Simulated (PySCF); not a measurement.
**HI (hydrogen iodide): HF/3-21G**

Aim: the vertical singlet–triplet gap of HI (hydrogen iodide) at HF/3-21G, from 2 runs. 

The results are computed with PySCF 2.14.0.

5 further runs of the same task are left out: 1 that didn't finish, 4 set aside as unsound or not needed. Runs told in other sessions of the task aren't counted.

**What was measured.**

NIST CCCBDB quotes, for the gas: dipole moment 0.45 D.

How close the calculation comes is told below.

### Step 1. The system as given

HI: 2 atoms, total charge 0, spin state singlet. As SMILES, `I`. The coordinates come from a PBE0-D4/def2-TZVP relaxation.

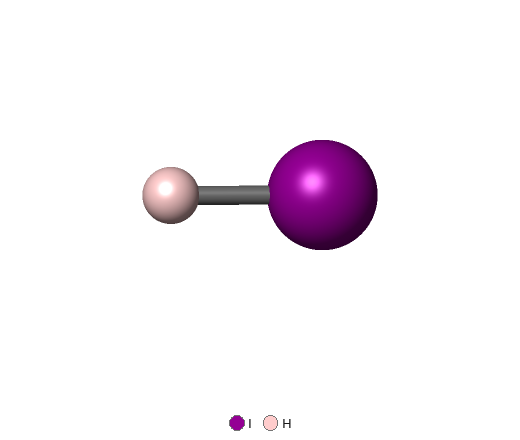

The structure, seen from a chosen angle (iodine purple, hydrogen pink).

### Step 2. A single-point energy at HF/3-21G

Contents of start.xyz:

```xyz
2
HI
I     -0.683900     0.245800    -0.346200
H      0.683900    -0.245800     0.346200
```

Contents of run.py:

```python
# I
from pyscf import gto

mol = gto.M(
    atom='start.xyz',
    basis='3-21g',
    verbose=3,
    max_memory=1860,
)

mf = mol.RHF()
mf.conv_tol = 1e-10
mf.kernel()
if not mf.converged:
    mf = mf.newton().run(mf.mo_coeff, mf.mo_occ)

energy = mf.e_tot
print('Final energy', energy)
```

Command:

```console
$ OMP_NUM_THREADS=1 python run.py
```

Standard output:

```text
converged SCF energy = -6887.87099497637
Final energy -6887.870994976365
```

Run time: 0.69 s. Hardware: 1 thread of Arm Neoverse V2, shared host; peak memory 0.13 GiB.

### Step 3. The triplet at the same level

Contents of calc.py:

```python
from pyscf import gto

system = gto.Mole()
system.atom = '''
I       -0.683900       0.245800      -0.346200
H        0.683900      -0.245800       0.346200
'''
system.basis = '3-21g'
system.max_memory = 1860
system.verbose = 4
system.spin = 2
system.build()

mf = system.UHF()
mf.conv_tol = 1e-10
mf.kernel()
if not mf.converged:
    mf = mf.newton().run(mf.mo_coeff, mf.mo_occ)

e_final = mf.e_tot
print(f'total energy: {e_final:.8f} hartree')
```

Command:

```console
$ OMP_NUM_THREADS=1 python calc.py
```

Standard output:

```text
PySCF version 2.14.0

[INPUT] num. atoms = 2
[INPUT] num. electrons = 54
[INPUT] charge = 0
[INPUT] spin (= nelec alpha-beta = 2S) = 2
[INPUT] symmetry False subgroup None
[INPUT] Mole.unit = angstrom
[INPUT] Symbol           X                Y                Z      unit          X                Y                Z       unit  Magmom
[INPUT]  1 I     -0.683900000000   0.245800000000  -0.346200000000 AA   -1.292383696590   0.464494681418  -0.654223184324 Bohr   0.0
[INPUT]  2 H      0.683900000000  -0.245800000000   0.346200000000 AA    1.292383696590  -0.464494681418   0.654223184324 Bohr   0.0

nuclear repulsion = 17.4205724771709
number of shells = 15
number of NR pGTOs = 84
number of NR cGTOs = 33
basis = 3-21g
ecp = {}

[... 19 lines left out ...]
WARN: beta  nocc = 26  HOMO -0.374623691702508 >= LUMO -0.374623691702494
[... 1 line left out ...]
WARN: HOMO 0.0445049989382869 >= LUMO -0.374623691702494
[... 38 lines left out ...]
converged SCF energy = -6887.68546046597  <S^2> = 2.0022751  2S+1 = 3.0015163
total energy: -6887.68546047 hartree
```

It took 0.73 s on 1 thread of Arm Neoverse V2, shared host; peak memory 0.13 GiB.

### Step 4. Outcome

At HF/3-21G:

```
                                        quantity           value
                           singlet: total energy  -6887.87099 Eh
                          singlet: dipole moment          0.90 D
                            singlet: HOMO energy       -10.38 eV
                            singlet: LUMO energy         3.17 eV
                          singlet: HOMO–LUMO gap        13.54 eV
                           triplet: total energy  -6887.68546 Eh
                          triplet: dipole moment          0.79 D
     triplet: HOMO energy (highest over α and β)        -5.20 eV
      triplet: LUMO energy (lowest over α and β)        -1.83 eV
                                   triplet: ⟨S²⟩           2.002
vertical energy of the triplet above the singlet        5.049 eV
```

In words: At this shape the triplet lies 5.05 eV (116 kcal/mol) above the singlet. Relativity is left out (singlet) although the molecule holds a heavy atom. At HF/3-21G: Experiment gives 0.45 D for the dipole moment (NIST CCCBDB), so the computed value is 0.45 D (99 %) too high. Relativity is left out (triplet) although the molecule holds a heavy atom.
